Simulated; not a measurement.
Input

```
crystal:
  lattice:
    - [5.118, 0.0, 0.0]
    - [0.0, 5.1857, 0.0]
    - [-0.8586630598, 0.0, 5.2138671406]
  atoms:
    - { symbol: Hf, position: [0.2755, 0.0397, 0.208] }
    - { symbol: Hf, position: [0.7245, 0.5397, 0.292] }
    - { symbol: Hf, position: [0.7245, 0.9603, 0.792] }
    - { symbol: Hf, position: [0.2755, 0.4603, 0.708] }
    - { symbol: O, position: [0.4487, 0.7581, 0.4801] }
    - { symbol: O, position: [0.5513, 0.2581, 0.0199] }
    - { symbol: O, position: [0.5513, 0.2419, 0.5199] }
    - { symbol: O, position: [0.4487, 0.7419, 0.9801] }
    - { symbol: O, position: [0.0742, 0.3316, 0.3467] }
    - { symbol: O, position: [0.9258, 0.8316, 0.1533] }
    - { symbol: O, position: [0.9258, 0.6684, 0.6533] }
    - { symbol: O, position: [0.0742, 0.1684, 0.8467] }
scf:
  occupations: { method: fixed }
output:
  forces: true
  stress: true
  eigenvalues: true
  write_density: true
  write_potential: true
  elf: true
  volumetric_format: npy
hamiltonian:
  xc: r2scan
basis:
  ecutwfc: 560
kpoints:
  mp_grid: { grid: [4, 4, 4] }
relax:
  f_tol: 0.003
  max_steps: 80
  cell: { stress_tol: 0.05 }
```

Launched as:

```sh
dft run input.yaml --threads 16 --pin off --max-ram 24576MiB --backend cpu --events-out ev --progress --plain --runs-dir out
```

Below, planes, directions and counts refer to the conventional cell (a = 5.11 Å, b = 5.18 Å, c = 5.30 Å, α = 90.00°, β = 99.46°, γ = 90.00°).

The fields are those of the run's last geometry, not of the input's.

Space group P2₁/c.

Level of theory: DFT r2SCAN, scalar-relativistic, plane waves, PAW.

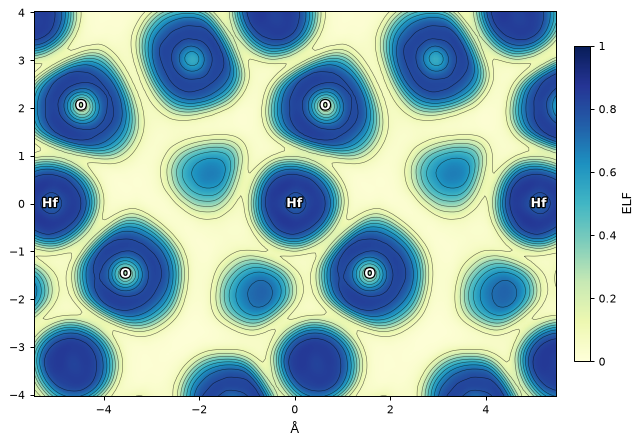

HfO2. ELF on the (011̄) plane of the conventional cell.

In a PAW calculation such maps are meaningful between the atoms, not at the nuclei.

> What do the fields say about this system?

The plane passes through Hf and O nuclei.
Atoms just off the plane (Hf, 0.3 Å away and O, 0.3 Å away) can leave unmarked features too.
Hf–O (2.16 Å): the ELF peaks at about 0.85 in the valence shell of O, 0.6 Å from its nucleus, and drops to about 0.15 between the two atoms: no localised pair shows between them.
The features right at Hf lie inside the PAW spheres, where the map follows smoothed inner orbitals and isn't to be read closely.

> Metal or insulator at this level of theory?

It is gapped, with a Kohn–Sham gap of 4.6 eV on the k-point mesh (the band edges may lie off the mesh, which would make the gap smaller).

The r2SCAN cell relaxation behind this (12 atoms in its input) took 4.3 min of wall time on 16 threads of Intel Xeon at 2.5 GHz (Skylake/Cascade Lake), with a peak memory of 2.3 GiB. The host was shared, so the time is rough. The program was a development build.
